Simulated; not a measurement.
# Relaxation around a Sr interstitial in SrO

A Sr interstitial in SrO, a crystal with space group Fm3̄m: charge state +1, in a supercell of 55 atoms whose total spin moment was set to 1 μB. The atoms were relaxed with r²SCAN.

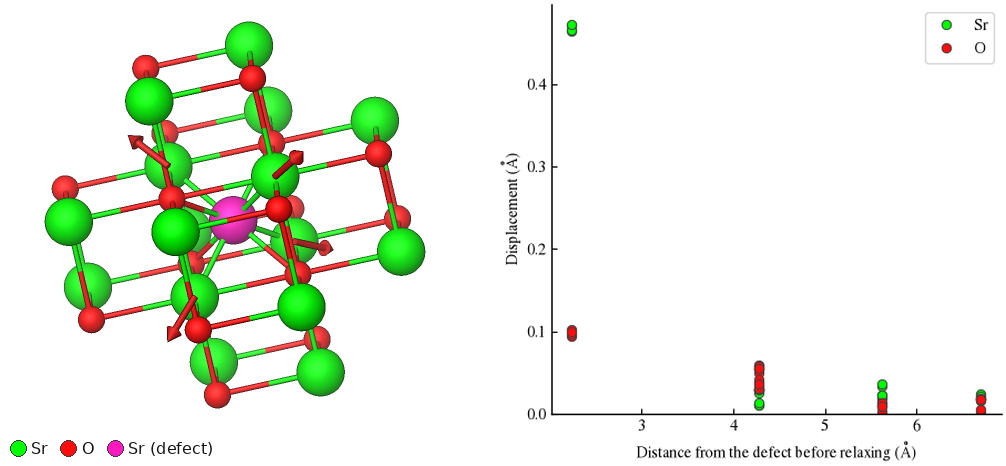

Left: the surroundings of the defect before relaxing, with arrows 3 times as long as the displacements. Right: how far each other atom moves.

The nearest neighbours of the Sr atom are four Sr and four O. Their distance from it grows from 2.23 to 2.50 Å on average. They don't all do so alike: afterwards they lie between 2.29 and 2.70 Å away. The largest displacement of another atom is 0.47 Å; beyond 5.5 Å, half the shortest distance between a defect and its periodic image, no atom moves by more than 0.04 Å.

Cost of the run (relaxation of atoms, r2SCAN, spin-polarised, Sr28O27, 55 atoms, charge +1, k-mesh 1×1×1, cutoff 500 eV): 9.1 min of wall time on 8 threads of Arm Neoverse N1, shared host.
